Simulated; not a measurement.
System: Fe, space group P6_3/mmc (No. 194).

Starting cell:
```yaml
crystal:
  lattice:
    - [2.43416, 0.00000, 0.00000]
    - [-1.21708, 2.10804, 0.00000]
    - [0.00000, 0.00000, 3.84193]
  atoms:
    - { symbol: Fe, position: [0.66667, 0.33333, 0.75000] }
    - { symbol: Fe, position: [0.33333, 0.66667, 0.25000] }
```

Calculation: all-electron LAPW DFT, collinear spins; energies at scaled volumes of the given cell, shape and fractions fixed, counted from the fit's minimum, third-order Birch-Murnaghan fit. Level: PBEsol, collinear spin.

- k mesh: 12×12×7
- occupations: Fermi–Dirac
- smearing width: 0.05 eV
- potentials: all electron LAPW, scalar relativistic
- program settings: basis error eV/atom 0.0005

Describe the result: the energy and pressure against volume. The volume takes the values 9.27, 9.46, 9.66, 9.86, 10.05, 10.25, 10.45 Å³/atom.

A third-order Birch–Murnaghan fit gives V0 = 9.81 Å³/atom, B0 = 324 GPa and B′ = 4.6. The energy is 33.91 meV/atom at volume 9.27 Å³/atom and 37.33 meV/atom at 10.45 Å³/atom; the lowest computed point is at volume 9.86 Å³/atom (0.22 meV/atom), and no other minimum shows. The pressure falls from 21.04 GPa at volume 9.27 Å³/atom to −17.66 GPa at 10.45 Å³/atom, and changes sign near 9.81 Å³/atom.

| volume (Å³/atom) | energy (meV/atom) | pressure (GPa) |
| --- | --- | --- |
| 9.27 | 33.91 | 21.04 |
| 9.46 | 13.27 | 12.66 |
| 9.66 | 2.38 | 5.17 |
| 9.86 | 0.22 | −1.53 |
| 10.05 | 5.87 | −7.52 |
| 10.25 | 18.48 | −12.88 |
| 10.45 | 37.33 | −17.66 |

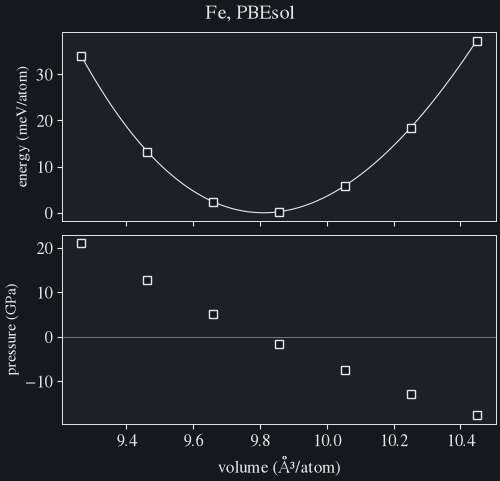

Keep in mind: the program warns: seeded moment not kept; shape and atomic fractions are frozen while scaling, which makes layered, chain and framework solids too stiff.

Timing: the PBEsol equation of state behind this (2 atoms in its input) took 3.6 min of wall time on 2 threads of Intel Xeon Platinum 8259CL (Skylake/Cascade Lake). The host was shared with other jobs. The program was a development build.
